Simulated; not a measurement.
# Relaxation around an S interstitial in ZnS

An S interstitial in ZnS, a crystal with space group F4̄3m: charge state −2, in a supercell of 55 atoms. The atoms were relaxed with r²SCAN.

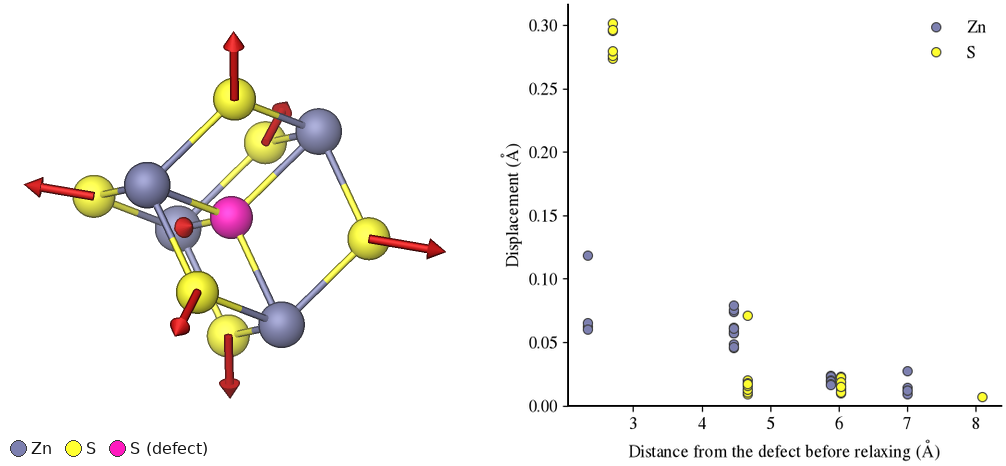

Left: the surroundings of the defect before relaxing, with arrows 5 times as long as the displacements. Right: how far each other atom moves.

The nearest neighbours of the S atom are four Zn. Their distance from it shrinks from 2.33 to 2.26 Å on average. The largest displacement of another atom is 0.30 Å; beyond 5.7 Å, half the shortest distance between a defect and its periodic image, no atom moves by more than 0.03 Å.

Cost of the run (relaxation of atoms, r2SCAN, Zn27S28, 55 atoms, charge -2, k-mesh 1×1×1, cutoff 500 eV): 2.2 min of wall time on 8 threads of Arm Neoverse V2, shared host.
